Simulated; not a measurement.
# Refractive index and extinction of MoTe₂

MoTe₂ (space group P6₃/mmc, No. 194), with a = 3.518 Å and c = 13.974 Å. The program computed the response with r²SCAN, for independent particles, on a mesh of 9 × 9 × 2 k-points with the bands interpolated in between, with Gaussian lines of 0.17 eV full width. The curves follow from the dielectric function for the field across the optic axis.

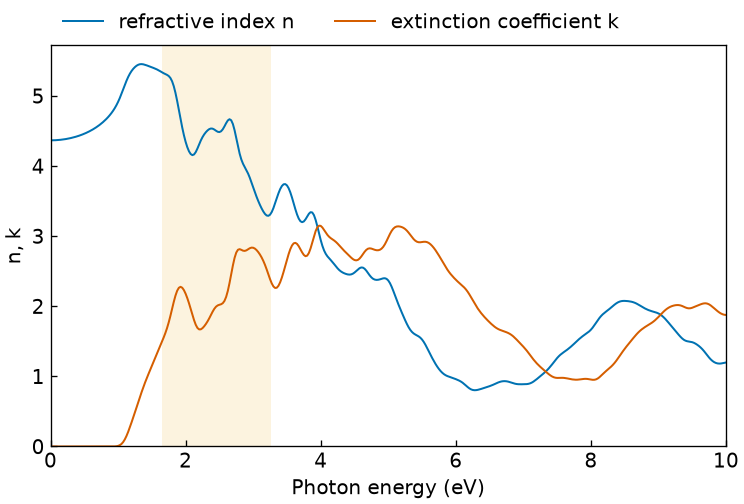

n is largest at 1.4 eV, with 5.45. Visible light is shaded.

Local fields are left out. The smallest gap of all, 0.89 eV, is indirect; the weak absorption that sets in there needs phonons and is missing here. r²SCAN as a rule gives too small a gap, while the missing spin–orbit coupling, sizeable for Te, as a rule widens it.

Cost of the run (SCF, optical response and bands, r2SCAN, Te2Mo, 6 atoms, k-mesh 7×7×2, cutoff 500 eV, dense mesh 9×9×2): 4.4 min of wall time on 4 threads of Intel Xeon at 2.50GHz (Skylake/Cascade Lake), shared host.
